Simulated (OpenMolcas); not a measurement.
# Multiconfigurational calculation for Ni²⁺

Ni²⁺, among 6 point charges of −2 e at 1.88 Å, tetragonal octahedron (D4h), axial distortion 1.04, whose field is part of the energies. Computed at this level: state-averaged CASSCF, active space 8 electrons in the shell 3d, basis ANO-RCC-VTZP, DKH2 scalar Hamiltonian, spin-orbit coupling by RASSI with atomic mean-field integrals (OpenMolcas).

### Output (extracts)
```
--- SEWARD ---
Basis set label: NI.ANO-RCC...6S5P3D2F1G.

      Electronic valence basis set:
      ------------------
      Associated Effective Charge  28.000000 au
      Associated Actual Charge     28.000000 au
      Nuclear Model: Point charge

      Shell  nPrim  nBasis  Cartesian Spherical Contaminant
         s      21       6        X
         p      15       5        X
         d      10       3                 X
         f       6       2                 X
         g       4       1                 X
                  Relativistic Douglas-Kroll-Hess integrals:
                    - DKH order of Hamiltonian: 2
                    - DKH order of Properties : 0
                  Atomic mean-field integrals
--- RASSCF ---
Wave function specifications:
      -----------------------------

      Number of closed shell electrons          18
      Number of electrons in active shells       8
      Max number of holes in RAS1 space          0
      Max nr of electrons in RAS3 space          0
      Number of inactive orbitals                9
      Number of active orbitals                  5
      Number of secondary orbitals              45
      Spin quantum number                      1.0
      State symmetry                             1
Orbital specifications:
      -----------------------

      Symmetry species                           1   2
                                                ag  au
      Frozen orbitals                            0   0
      Inactive orbitals                          3   6
      Active orbitals                            5   0
      RAS1 orbitals                              0   0
      RAS2 orbitals                              5   0
      RAS3 orbitals                              0   0
      Secondary orbitals                        22  23
      Deleted orbitals                           0   0
      Number of basis functions                 30  29
      Number of CSFs                            10
      Number of root(s) required                10
      Iter CI   SX   CI       RASSCF       Energy    max ROT     max BLB   max BLB  Level Ln srch  Step   QN
          iter iter root      energy       change     param      element    value   shift minimum  type update
 Nr of preliminary CI iterations:   1
      Total energies have been shifted. Add                -1000.00 au
        1   1   11    0  -524.76147271    0.00E+00  -1.17E-01*   8  16 1  3.57E-01*  0.00   0.00    SX    NO
        2   1   12    0  -524.81282959   -5.14E-02* -7.72E-02    6  12 2  2.71E-01*  0.00   0.00    SX    NO
        3   1   11    0  -524.81705718   -4.23E-03* -6.94E-02    5  11 2 -2.37E-01*  0.00   0.00    SX    NO
        4   1   12    0  -524.82556393   -8.51E-03*  6.71E-02    6  12 2  2.23E-01*  0.00   0.00    SX    NO
        5   1   11    0  -524.82697028   -1.41E-03*  2.89E-02    6  12 2 -2.13E-01*  0.00   0.51    LS   YES
        6   1   11    0  -524.86382277   -3.69E-02*  6.07E-03    6  14 1  2.43E-02*  0.00   1.14    QN   YES
        7   1    9    0  -524.86444191   -6.19E-04*  6.24E-04    7  15 1 -2.21E-03*  0.00   0.91    QN   YES
        8   1    6    0  -524.86444793   -6.01E-06* -2.25E-05    8  16 1  7.70E-05   0.00   1.00    QN   YES
        9   1    5    0  -524.86444793   -4.94E-09  -7.55E-06    8  16 1  1.87E-05   0.00   1.32    QN   YES
      Convergence after  9 iterations
       10   1    5    0  -524.86444793   -3.66E-10  -7.55E-06    5  13 1 -6.98E-07   0.00   1.32    QN   YES
      Natural orbitals and occupation numbers for root  1
      sym 1:   2.000000   2.000000   1.000000   2.000000   1.000000
      Natural orbitals and occupation numbers for root  2
      sym 1:   2.000000   1.074158   1.925842   1.925842   1.074158
      Natural orbitals and occupation numbers for root  3
      sym 1:   2.000000   1.925842   1.925842   1.074158   1.074158
::    RASSCF root number  1 Total energy:  -1524.91671984
::    RASSCF root number  2 Total energy:  -1524.89641212
::    RASSCF root number  3 Total energy:  -1524.89641212
::    RASSCF root number  4 Total energy:  -1524.89488923
::    RASSCF root number  5 Total energy:  -1524.87939594
::    RASSCF root number  6 Total energy:  -1524.87931326
::    RASSCF root number  7 Total energy:  -1524.87931326
::    RASSCF root number  8 Total energy:  -1524.80446550
::    RASSCF root number  9 Total energy:  -1524.79877902
::    RASSCF root number 10 Total energy:  -1524.79877902
--- RASSCF ---
Wave function specifications:
      -----------------------------

      Number of closed shell electrons          18
      Number of electrons in active shells       8
      Max number of holes in RAS1 space          0
      Max nr of electrons in RAS3 space          0
      Number of inactive orbitals                9
      Number of active orbitals                  5
      Number of secondary orbitals              45
      Spin quantum number                      0.0
      State symmetry                             1
Orbital specifications:
      -----------------------

      Symmetry species                           1   2
                                                ag  au
      Frozen orbitals                            0   0
      Inactive orbitals                          3   6
      Active orbitals                            5   0
      RAS1 orbitals                              0   0
      RAS2 orbitals                              5   0
      RAS3 orbitals                              0   0
      Secondary orbitals                        22  23
      Deleted orbitals                           0   0
      Number of basis functions                 30  29
      Number of CSFs                            15
      Number of root(s) required                15
      Iter CI   SX   CI       RASSCF       Energy    max ROT     max BLB   max BLB  Level Ln srch  Step   QN
          iter iter root      energy       change     param      element    value   shift minimum  type update
 Nr of preliminary CI iterations:   1
      Total energies have been shifted. Add                -1000.00 au
        1   1    8    0  -524.77795869    0.00E+00  -4.71E-03    6  14 1 -1.10E-02*  0.00   0.00    SX    NO
        2   1   10    0  -524.77804942   -9.07E-05*  2.90E-03    4  12 2 -1.12E-02*  0.00   0.00    SX    NO
        3   1   10    0  -524.77804875    6.78E-07* -3.07E-03    4  12 2  9.79E-03*  0.00   0.00    SX    NO
        4   1   10    0  -524.77804609    2.66E-06* -3.09E-03    4  12 2 -1.02E-02*  0.00   0.00    SX    NO
        5   1   10    0  -524.77804394    2.15E-06*  2.17E-03    4  12 2  1.03E-02*  0.00   0.50    SX   YES
        6   1    9    0  -524.77811866   -7.47E-05*  6.15E-04    4  12 2 -4.08E-03*  0.00   0.72    QN   YES
        7   1    6    0  -524.77813261   -1.40E-05*  4.21E-06    4  12 2 -1.80E-05   0.00   1.01    QN   YES
        8   1    2    0  -524.77813261   -3.82E-10  -7.79E-08    1  12 2  6.05E-07   0.00   1.00    QN   YES
      Convergence after  8 iterations
        9   1    2    0  -524.77813261    4.55E-13  -7.79E-08    6  19 1 -1.23E-07   0.00   1.00    QN   YES
      Natural orbitals and occupation numbers for root  1
      sym 1:   1.826076   1.935575   1.319972   1.935575   0.982802
      Natural orbitals and occupation numbers for root  2
      sym 1:   1.868164   2.000000   1.131836   1.868164   1.131836
      Natural orbitals and occupation numbers for root  3
      sym 1:   2.000000   1.353260   1.646740   1.646740   1.353260
::    RASSCF root number  1 Total energy:  -1524.83051941
::    RASSCF root number  2 Total energy:  -1524.82911330
::    RASSCF root number  3 Total energy:  -1524.81574921
::    RASSCF root number  4 Total energy:  -1524.81574921
::    RASSCF root number  5 Total energy:  -1524.81356318
::    RASSCF root number  6 Total energy:  -1524.78583159
::    RASSCF root number  7 Total energy:  -1524.78469551
::    RASSCF root number  8 Total energy:  -1524.77613546
::    RASSCF root number  9 Total energy:  -1524.77613546
::    RASSCF root number 10 Total energy:  -1524.77114727
::    RASSCF root number 11 Total energy:  -1524.76809551
::    RASSCF root number 12 Total energy:  -1524.76809551
::    RASSCF root number 13 Total energy:  -1524.76781860
::    RASSCF root number 14 Total energy:  -1524.76480098
::    RASSCF root number 15 Total energy:  -1524.60453902
--- RASSI ---
SPIN-FREE ENERGIES:
  (Shifted by EMIN (a.u.) =      -1524.9167198382)

 SF State       Relative EMIN(au)   Rel lowest level(eV)    D:o, cm**(-1)      L_eff

     1             0.0000000000        0.0000000000              0.0000         3.0
     2             0.0203077202        0.5526012194           4457.0294         3.0
     3             0.0203077202        0.5526012194           4457.0294         3.0
     4             0.0218306055        0.5940410373           4791.2641         3.0
     5             0.0373238998        1.0156350538           8191.6492         3.0
     6             0.0374065735        1.0178847203           8209.7939         3.0
     7             0.0374065735        1.0178847203           8209.7939         3.0
    11             0.0862004283        2.3456331490          18918.8072         2.3
    12             0.0876065410        2.3838954235          19227.4133         2.3
    13             0.1009706278        2.7475507537          22160.4913         2.1
    14             0.1009706278        2.7475507537          22160.4913         2.1
    15             0.1031566601        2.8070357219          22640.2699         2.1
     8             0.1122543371        3.0545961251          24636.9793         1.1
    10             0.1179408175        3.2093331387          25885.0174         1.0
     9             0.1179408175        3.2093331387          25885.0174         1.0
    16             0.1308882446        3.5616505786          28726.6492         4.0
    17             0.1320243264        3.5925649397          28975.9904         3.9
    18             0.1405843789        3.8254958344          30854.7047         4.0
    19             0.1405843789        3.8254958344          30854.7047         4.0
    20             0.1455725700        3.9612314288          31949.4861         3.9
    21             0.1486243313        4.0442740854          32619.2703         3.9
    22             0.1486243313        4.0442740854          32619.2703         3.9
    23             0.1489012387        4.0518091181          32680.0445         3.8
    24             0.1519188554        4.1339226524          33342.3348         3.9
    25             0.3121808190        8.4948728438          68515.7702         0.1
     Dipole printing threshold changed to   1.00000000E+00
Eigenvalues of complex Hamiltonian:
   -----------------------------------
  (Shifted by EMIN (a.u.) =      -1524.9167198382)

 SO State       Relative EMIN(au)   Rel lowest level(eV)    D:o, cm**(-1)     J-value

     1            -0.0009053316        0.0000000000              0.0000         3.0
     2            -0.0008974638        0.0002140935              1.7268         2.7
     3            -0.0008974638        0.0002140935              1.7268         2.7
     4             0.0178086501        0.5092333858           4107.2442         2.5
     5             0.0183985069        0.5252842065           4236.7028         2.2
     6             0.0195897144        0.5576986140           4498.1427         3.2
     7             0.0198068063        0.5636059833           4545.7888         2.9
     8             0.0198068063        0.5636059833           4545.7888         2.9
     9             0.0218209243        0.6184129274           4987.8366         2.3
    10             0.0219856195        0.6228945113           5023.9830         2.5
    11             0.0219856195        0.6228945113           5023.9830         2.5
    12             0.0223403291        0.6325466524           5101.8328         2.4
    13             0.0328404373        0.9182691520           7406.3402         3.4
    14             0.0353724566        0.9871689080           7962.0542         3.0
    15             0.0353724566        0.9871689080           7962.0542         3.0
    16             0.0362568462        1.0112343747           8156.1553         2.6
    17             0.0394552400        1.0982671032           8858.1216         2.1
    18             0.0400490397        1.1144252170           8988.4456         1.7
    19             0.0401829912        1.1180702230           9017.8445         2.2
    20             0.0401829912        1.1180702230           9017.8445         2.2
    21             0.0407143154        1.1325282905           9134.4567         2.1
    22             0.0861705219        2.3694546815          19110.9408         2.0
    23             0.0875421463        2.4067784827          19411.9776         1.4
    24             0.0996945392        2.7374619401          22079.1196         1.8
    25             0.0996945392        2.7374619401          22079.1196         1.8
    26             0.1019766944        2.7995625487          22579.9947         1.2
    27             0.1121037842        3.0751346990          24802.6340         1.9
    28             0.1130811419        3.1017299580          25017.1393         1.5
    29             0.1130811419        3.1017299580          25017.1393         1.5
    30             0.1169134528        3.2060124483          25858.2343         1.0
    31             0.1178542518        3.2316128953          26064.7158         1.0
    32             0.1186297453        3.2527151468          26234.9169         1.2
    33             0.1186297453        3.2527151468          26234.9169         1.2
    34             0.1194204018        3.2742300077          26408.4460         1.0
    35             0.1197703010        3.2837512503          26485.2400         0.6
    36             0.1309785639        3.5887436207          28945.1694         1.6
    37             0.1321696451        3.6211545915          29206.5815         2.4
    38             0.1406780464        3.8526799843          31073.9597         3.6
    39             0.1406780464        3.8526799843          31073.9597         3.6
    40             0.1456827934        3.9888660894          32172.3747         3.5
    41             0.1487094092        4.0712245010          32836.6401         3.1
Weights of the five most important spin-orbit-free states for each spin-orbit state.

 SO State  Total energy (au)           Spin-free states, spin, and weights
 -------------------------------------------------------------------------------------------------------
    1        -0.000905       1 1.0  0.9633    3 1.0  0.0177    2 1.0  0.0177   15 0.0  0.0004    6 1.0  0.0003
    2        -0.000897       1 1.0  0.9638    2 1.0  0.0167    4 1.0  0.0166    3 1.0  0.0023   14 0.0  0.0004
    3        -0.000897       1 1.0  0.9638    3 1.0  0.0167    4 1.0  0.0166    2 1.0  0.0023   13 0.0  0.0004
    4         0.017809       3 1.0  0.4778    2 1.0  0.4778    5 1.0  0.0261    6 1.0  0.0084    7 1.0  0.0084
    5         0.018399       2 1.0  0.4847    3 1.0  0.4847    6 1.0  0.0150    7 1.0  0.0150   16 0.0  0.0005
    6         0.019590       4 1.0  0.5161    3 1.0  0.2094    2 1.0  0.2094    7 1.0  0.0316    6 1.0  0.0316
    7         0.019807       3 1.0  0.7638    4 1.0  0.1879    5 1.0  0.0220    2 1.0  0.0120    6 1.0  0.0061
    8         0.019807       2 1.0  0.7638    4 1.0  0.1879    5 1.0  0.0220    3 1.0  0.0120    7 1.0  0.0061
    9         0.021821       2 1.0  0.4683    3 1.0  0.4683    1 1.0  0.0359    6 1.0  0.0130    7 1.0  0.0130
   10         0.021986       4 1.0  0.7593    2 1.0  0.0904    3 1.0  0.0904    1 1.0  0.0304    6 1.0  0.0131
   11         0.021986       4 1.0  0.7593    3 1.0  0.0904    2 1.0  0.0904    1 1.0  0.0304    7 1.0  0.0131
   12         0.022340       4 1.0  0.4389    3 1.0  0.2800    2 1.0  0.2800    7 1.0  0.0005    6 1.0  0.0005
```

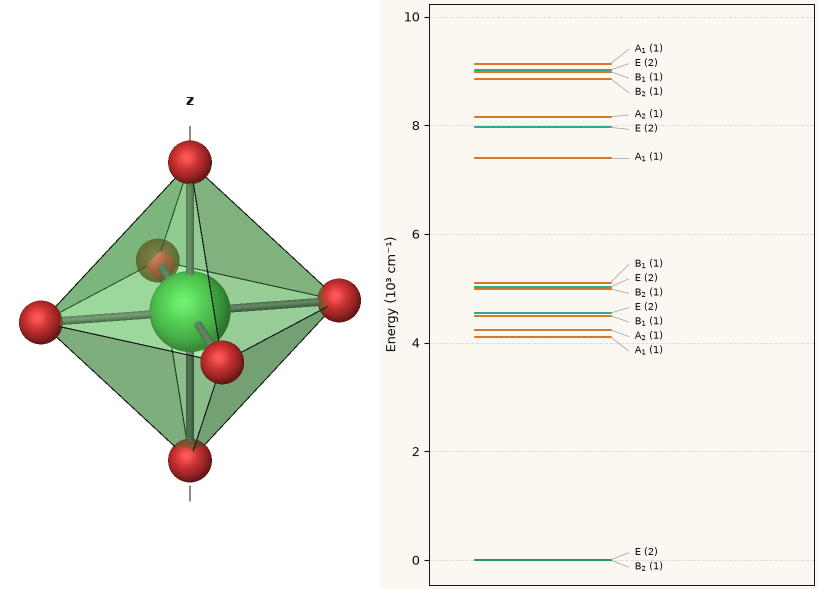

Ni²⁺ (3d⁸) among 6 point charges of −2 e at 1.88 Å, arranged as: tetragonal octahedron (D4h), axial distortion 1.04, with its levels. Labels give the representation in O, Td, D4 or D3 as the site allows (double group for half-integer spin) where it could be assigned and, in brackets, the degeneracy; spin-free states, where drawn, share the zero of the spin-orbit levels. The ground level is B₂, non-degenerate, 100 % from states of spin multiplicity 3. The next level lies at 1.7 cm⁻¹ (E).

### Input file
```
&GATEWAY
Coord
1

Ni 0.0 0.0 0.0
Basis=ANO-RCC-VTZP
Group=XYZ
NoMove
AngMom=0.0 0.0 0.0
AMFI
XField
3 Angstrom 0
1.880000 0.000000 0.000000 -2.000000
0.000000 1.880000 0.000000 -2.000000
0.000000 0.000000 1.955200 -2.000000
&SEWARD
&RASSCF
FileOrb=start.orb
Symmetry=1
Spin=3
nActEl=8 0 0
Inactive=3 6
Ras2=5 0
CIRoot=10 10 1
SDav=10
CIMx=300
Iter=120 100
PrWF=0.3
OrbListing=Nothing
MaxOrb=0
SupSym
1
15 4 5 6 7 8 12 13 14 15 16 17 18 19 20 21
0
>>> COPY $Project.JobIph JOB001
&RASSCF
FileOrb=start.orb
Symmetry=1
Spin=1
nActEl=8 0 0
Inactive=3 6
Ras2=5 0
CIRoot=15 15 1
SDav=15
CIMx=300
Iter=120 100
PrWF=0.3
OrbListing=Nothing
MaxOrb=0
SupSym
1
15 4 5 6 7 8 12 13 14 15 16 17 18 19 20 21
0
>>> COPY $Project.JobIph JOB002
&RASSI
NrOfJobIphs=2 10 15
1 2 3 4 5 6 7 8 9 10
1 2 3 4 5 6 7 8 9 10 11 12 13 14 15
IphNames
JOB001
JOB002
EJob
SpinOrbit
DIPRint=1.0
SOCoupling=1000.0
Subsets=2
Property=9
'ANGMOM' 1 'ANGMOM' 2 'ANGMOM' 3 'MLTPL  1' 1 'MLTPL  1' 2 'MLTPL  1' 3
'AMFI' 1 'AMFI' 2 'AMFI' 3
SOProperty=3
'ANGMOM' 1 'ANGMOM' 2 'ANGMOM' 3
```

The file start.orb holds starting orbitals from an earlier step. A driver script formed the levels outside the program, from RASSI's spin-orbit matrix and the active-space energies, averaged over the components of each term or state.

Command:
```bash
OMP_NUM_THREADS=1 MOLCAS_MEM=1689 MOLCAS_PROJECT=a pymolcas a.inp > a.log  # once for each step of the input, in one work folder
```

### Summary

```tsv
quantity	value
outcome	converged
energy of the lowest spin-free term	−1524.91672 hartree
energy of the lowest spin-orbit level	−1524.91763 hartree
largest spread among components of a term	0.0 cm⁻¹
hardware	1 thread of Arm Neoverse V2, 24 GiB of memory available, shared host
wall time	4.6 s
```

### Remarks

Without dynamic correlation the splittings between terms come out too large, often by 20 to 50 %. Caveats: point charges lack covalency, field too small at true ligand charges.
